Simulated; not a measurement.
# H2F (doublet): one geometry, many settings at distance H1–H2 along a hydrogen transfer = 1.026 Å

Aim: run H2F (doublet) at one geometry under a spread of methods and options, and see what each costs and gives.

The runs use an electronic-structure code, Gaussian basis; the settings change from run to run.

8 further runs of the same task are left out: 1 for a mislabelled method, 6 that didn't finish, 1 set aside as unsound or not needed.

## 1. The system

The geometry derives from fragments relaxed apart (PBE0/def2-TZVP) and kept rigid, so it is no stationary point. A hydrogen atom is moved between rigid fragments.

3 atoms, charge 0, spin multiplicity 2.

Atoms are counted from 1 here; the program's logs count them from 0.

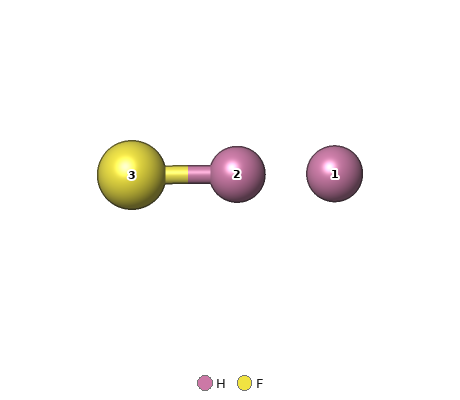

The structure; hydrogen pink, fluorine yellow; atoms are numbered from 1 in the order of the file.

Geometry (Å):

```
H     0.0000    0.0000   -1.0540
H     0.0000    0.0000   -0.0280
F     0.0000    0.0000    1.0820
```

## 2. CASCI(3,4)/6-31G

File in.yaml:

```yaml
crystal:
  periodic: [false, false, false]
  atoms:
    - {symbol: H, position_ang: [0.000000, 0.000000, -1.054000]}
    - {symbol: H, position_ang: [0.000000, 0.000000, -0.028000]}
    - {symbol: F, position_ang: [0.000000, 0.000000, 1.082000]}
basis:
  gaussian: {orbitals: 6-31G}
magnetization: {spin_polarized: false, initial_magnetization: 1}
correlation: {active_space: {window: {electrons: 3, orbitals: 4}, fixed_orbitals: true}}
output: {forces: true}
```

On the command line:

```
> dft run in.yaml --threads 1 --pin off --events-out ev --progress --plain --max-ram 2393MiB
```

Standard output:

```text
Functional definition: HF
  name "HF"
  cite "Fock, Z. Phys. 61, 126 (1930) doi:10.1007/BF01340294"
  parent pbe
  exchange = exact_x
  correlation = 0
139 factors; integrals over basis functions are off by at most 7.4e-4 eV
mean field evaluation 1: about -2731.4704 eV, gradient 2.3e1 eV
mean field evaluation 2: about -2731.4719 eV, gradient 2.3e1 eV
mean field evaluation 4: about -2732.9610 eV, gradient 1.8e0 eV
mean field evaluation 8: about -2733.0070 eV, gradient 1.2e-1 eV
mean field -2733.00724251 eV, -100.4361636634 hartree, gradient 1.8e-6 eV, S^2 0.750000; 0 other end points of the search recorded, 0 dependent functions left out
reference -2733.00724251 eV, -100.4361636634 hartree; 6, 5 occupied and 7, 8 virtual orbitals, 139 factors
state -2733.01205403 eV, -100.4363404835 hartree
the calculation of the forces begins
mean field evaluation 16: about -2733.0038 eV, gradient 9.9e-2 eV
WARN: the results are in doubt because the space or a class takes a part of the degenerate orbitals at -16.5429 eV
Total energy: -2733.01205403 eV, -100.4363404835 hartree
Atom 0 at     0.000000     0.000000    -1.054000 Å, force    -0.000000    -0.000000    -1.261865 eV/Å
Atom 1 at     0.000000     0.000000    -0.028000 Å, force    -0.000000     0.000000     5.138202 eV/Å
Atom 2 at     0.000000     0.000000     1.082000 Å, force     0.000000    -0.000000    -3.876337 eV/Å
Dipole moment:     0.000000    -0.000000    -0.576668 e Å
In doubt: the space or a class takes a part of the degenerate orbitals at -16.5429 eV
```

It took 0.06 s on 1 thread of Arm Neoverse V2, shared host.

From the report: 12 determinants; active occupations 2.00, 1.00, 0.00, 0.00. The program marks this result as in doubt; its last lines say why.

## 3. BCCD on ROHF/6-31G

in.yaml, as its differences from that of step 2:

```diff
@@ -9,3 +9,3 @@
 magnetization: {spin_polarized: false, initial_magnetization: 1}
-correlation: {active_space: {window: {electrons: 3, orbitals: 4}, fixed_orbitals: true}}
-output: {forces: true}
+correlation: {method: bccd, electrons: valence, diis_vectors: 4}
+scf: {lower_state_search: full}
```

Launched as before.

Standard output:

```text
Functional definition: HF
  name "HF"
  cite "Fock, Z. Phys. 61, 126 (1930) doi:10.1007/BF01340294"
  parent pbe
  exchange = exact_x
  correlation = 0
139 factors; integrals over basis functions are off by at most 7.4e-4 eV
mean field evaluation 1: about -2731.4704 eV, gradient 2.3e1 eV
mean field evaluation 2: about -2731.4719 eV, gradient 2.3e1 eV
mean field evaluation 4: about -2732.9610 eV, gradient 1.8e0 eV
mean field evaluation 8: about -2733.0070 eV, gradient 1.2e-1 eV
mean field evaluation 16: about -2732.2479 eV, gradient 2.0e1 eV
mean field evaluation 32: about -2733.0035 eV, gradient 2.4e-1 eV
mean field evaluation 64: about -2733.0072 eV, gradient 2.2e-6 eV
mean field -2733.00724251 eV, -100.4361636634 hartree, gradient 1.8e-6 eV, S^2 0.750000; 4 other end points of the search recorded, 0 dependent functions left out
mean field evaluation 96: about -2733.2802 eV, gradient 3.5e-3 eV
determinant -2733.00724251 eV, -100.4361636634 hartree, with singles and doubles -2737.04275823 eV, -100.5844661306 hartree
determinant -2730.82261451 eV, -100.3558800651 hartree, with singles and doubles -2733.85845879 eV, -100.4674452846 hartree
1 core orbitals not correlated: weight in the atoms' cores, before any rotation towards them, 1.000 or more for the frozen orbitals, at most 0.000 for the correlated occupied ones
reference -2733.00724251 eV, -100.4361636634 hartree; 5, 4 occupied and 7, 8 virtual orbitals, 139 factors
second order -3.81670594 eV of doubles, -0.08904446 eV of singles
cycle   1  -4.04069401 eV  change   -5.2e-3 eV  update   1.1e-2
cycle   2  -4.03630355 eV  change    4.4e-3 eV  update   4.4e-3
cycle   3  -4.03428690 eV  change    2.0e-3 eV  update   2.3e-3
cycle   4  -4.03281725 eV  change    1.5e-3 eV  update   8.1e-4
cycle   5  -4.03309596 eV  change   -2.8e-4 eV  update   2.9e-4
cycle   6  -4.03316068 eV  change   -6.5e-5 eV  update   1.3e-4
cycle   7  -4.03325904 eV  change   -9.8e-5 eV  update   5.9e-5
cycle   8  -4.03328903 eV  change   -3.0e-5 eV  update   1.6e-5
cycle   9  -4.03328872 eV  change    3.1e-7 eV  update   5.5e-6
Total energy: -2737.04053123 eV, -100.5843842900 hartree
```

Wall time 0.27 s (1 thread of Arm Neoverse V2, shared host).

From the report: correlation -4.0333 eV; largest double amplitude 0.08.

## 4. CCSDT on ROHF/6-31G

in.yaml, as its differences from that of step 3:

```diff
@@ -9,3 +9,3 @@
 magnetization: {spin_polarized: false, initial_magnetization: 1}
-correlation: {method: bccd, electrons: valence, diis_vectors: 4}
-scf: {lower_state_search: full}
+correlation: {method: ccsdt, electrons: all, diis_vectors: 2}
+scf: {lower_state_search: light}
```

The command is unchanged.

Standard output:

```text
Functional definition: HF
  name "HF"
  cite "Fock, Z. Phys. 61, 126 (1930) doi:10.1007/BF01340294"
  parent pbe
  exchange = exact_x
  correlation = 0
210 factors; integrals over basis functions are off by at most 2.1e-8 eV
mean field evaluation 1: about -2731.4704 eV, gradient 2.3e1 eV
mean field evaluation 2: about -2731.4719 eV, gradient 2.3e1 eV
mean field evaluation 4: about -2732.9611 eV, gradient 1.8e0 eV
mean field evaluation 8: about -2733.0071 eV, gradient 1.2e-1 eV
mean field evaluation 16: about -2732.2479 eV, gradient 2.0e1 eV
mean field evaluation 32: about -2730.7261 eV, gradient 7.9e0 eV
mean field -2733.00730986 eV, -100.4361661384 hartree, gradient 1.8e-6 eV, S^2 0.750000; 1 other end points of the search recorded, 0 dependent functions left out
determinant -2733.00730986 eV, -100.4361661384 hartree, with singles and doubles -2737.06698261 eV, -100.5853563604 hartree
determinant -2730.82270156 eV, -100.3558832642 hartree, with singles and doubles -2733.88249810 eV, -100.4683287129 hartree
reference -2733.00730986 eV, -100.4361661384 hartree; 6, 5 occupied and 7, 8 virtual orbitals, 210 factors
second order -3.84464391 eV of doubles, -0.08905539 eV of singles
cycle   1  -3.88103399 eV  change    5.7e-2 eV  update   5.2e-2
cycle   2  -4.02749285 eV  change   -1.5e-1 eV  update   2.3e-2
cycle   3  -4.10091100 eV  change   -7.3e-2 eV  update   1.6e-2
cycle   4  -4.10369329 eV  change   -2.8e-3 eV  update   7.1e-3
cycle   5  -4.10152324 eV  change    2.2e-3 eV  update   3.3e-3
cycle   6  -4.10043746 eV  change    1.1e-3 eV  update   1.2e-3
cycle   7  -4.09911497 eV  change    1.3e-3 eV  update   5.8e-4
cycle   8  -4.09868300 eV  change    4.3e-4 eV  update   2.3e-4
cycle   9  -4.09850485 eV  change    1.8e-4 eV  update   1.2e-4
cycle  10  -4.09835485 eV  change    1.5e-4 eV  update   7.2e-5
cycle  11  -4.09832257 eV  change    3.2e-5 eV  update   3.9e-5
cycle  12  -4.09830295 eV  change    2.0e-5 eV  update   2.1e-5
cycle  13  -4.09829594 eV  change    7.0e-6 eV  update   9.7e-6
cycle  14  -4.09829701 eV  change   -1.1e-6 eV  update   4.1e-6
cycle  15  -4.09829701 eV  change   -8.4e-9 eV  update   2.1e-6
cycle  16  -4.09829775 eV  change   -7.3e-7 eV  update   1.0e-6
cycle  17  -4.09829827 eV  change   -5.2e-7 eV  update   6.1e-7
Total energy: -2737.10560813 eV, -100.5867758219 hartree
```

It took 0.69 s on 1 thread of Arm Neoverse V2, shared host.

From the report: correlation -4.0983 eV; T1 0.024; largest double amplitude 0.09.

## 5. BCCD(T) on ROHF/6-31G

in.yaml, as its differences from that of step 4:

```diff
@@ -9,3 +9,4 @@
 magnetization: {spin_polarized: false, initial_magnetization: 1}
-correlation: {method: ccsdt, electrons: all, diis_vectors: 2}
-scf: {lower_state_search: light}
+correlation: {method: bccd_t, electrons: outside_noble_gas, diis_vectors: 12}
+accuracy: high
+output: {forces: true}
```

The command is unchanged.

Standard output:

```text
Functional definition: HF
  name "HF"
  cite "Fock, Z. Phys. 61, 126 (1930) doi:10.1007/BF01340294"
  parent pbe
  exchange = exact_x
  correlation = 0
216 factors; integrals over basis functions are off by at most 6.8e-9 eV
mean field evaluation 1: about -2731.4704 eV, gradient 2.3e1 eV
mean field evaluation 2: about -2731.4719 eV, gradient 2.3e1 eV
mean field evaluation 4: about -2732.9611 eV, gradient 1.8e0 eV
mean field evaluation 8: about -2733.0071 eV, gradient 1.2e-1 eV
mean field evaluation 16: about -2733.0073 eV, gradient 2.4e-8 eV
mean field evaluation 32: about -2730.8227 eV, gradient 2.1e-4 eV
mean field -2733.00730987 eV, -100.4361661387 hartree, gradient 2.4e-8 eV, S^2 0.750000; 1 other end points of the search recorded, 0 dependent functions left out
mean field evaluation 64: about -2732.6395 eV, gradient 8.4e0 eV
determinant -2733.00730987 eV, -100.4361661387 hartree, with singles and doubles -2737.04287243 eV, -100.5844703274 hartree
determinant -2730.82270157 eV, -100.3558832645 hartree, with singles and doubles -2733.85860165 eV, -100.4674505348 hartree
1 core orbitals not correlated: weight in the atoms' cores, before any rotation towards them, 1.000 or more for the frozen orbitals, at most 0.000 for the correlated occupied ones
reference -2733.00730987 eV, -100.4361661387 hartree; 5, 4 occupied and 7, 8 virtual orbitals, 216 factors
second order -3.81677575 eV of doubles, -0.08904487 eV of singles
cycle   1  -4.04074034 eV  change   -5.2e-3 eV  update   1.1e-2
cycle   2  -4.03635023 eV  change    4.4e-3 eV  update   4.4e-3
cycle   3  -4.03433345 eV  change    2.0e-3 eV  update   2.3e-3
cycle   4  -4.03286414 eV  change    1.5e-3 eV  update   8.1e-4
cycle   5  -4.03314282 eV  change   -2.8e-4 eV  update   2.9e-4
cycle   6  -4.03328610 eV  change   -1.4e-4 eV  update   1.3e-4
cycle   7  -4.03330366 eV  change   -1.8e-5 eV  update   4.4e-5
cycle   8  -4.03333316 eV  change   -3.0e-5 eV  update   1.3e-5
cycle   9  -4.03333858 eV  change   -5.4e-6 eV  update   3.3e-6
cycle  10  -4.03333824 eV  change    3.4e-7 eV  update   8.6e-7
cycle  11  -4.03333820 eV  change    3.8e-8 eV  update   2.1e-7
cycle  12  -4.03333824 eV  change   -3.7e-8 eV  update   5.4e-8
cycle  13  -4.03333826 eV  change   -2.2e-8 eV  update   2.0e-8
cycle  14  -4.03333809 eV  change    1.7e-7 eV  update   8.4e-8
cycle  15  -4.03333806 eV  change    3.9e-8 eV  update   4.3e-8
cycle  16  -4.03333805 eV  change    3.7e-9 eV  update   4.1e-9
cycle  17  -4.03333805 eV  change  -2.2e-10 eV  update  9.9e-10
perturbative correction -0.03737012 eV, -0.0013733266 hartree
the calculation of the forces begins
Total energy: -2737.07801804 eV, -100.5857619049 hartree
Atom 0 at     0.000000     0.000000    -1.054000 Å, force     0.000000     0.000000    -0.614419 eV/Å
Atom 1 at     0.000000     0.000000    -0.028000 Å, force     0.000000     0.000000     2.332652 eV/Å
Atom 2 at     0.000000     0.000000     1.082000 Å, force    -0.000000    -0.000000    -1.718233 eV/Å
Dipole moment:    -0.000000    -0.000000    -0.456341 e Å
```

It took 0.39 s on 1 thread of Arm Neoverse V2, shared host.

From the report: correlation -4.0707 eV; largest double amplitude 0.08.

[end of part 1 of 2]
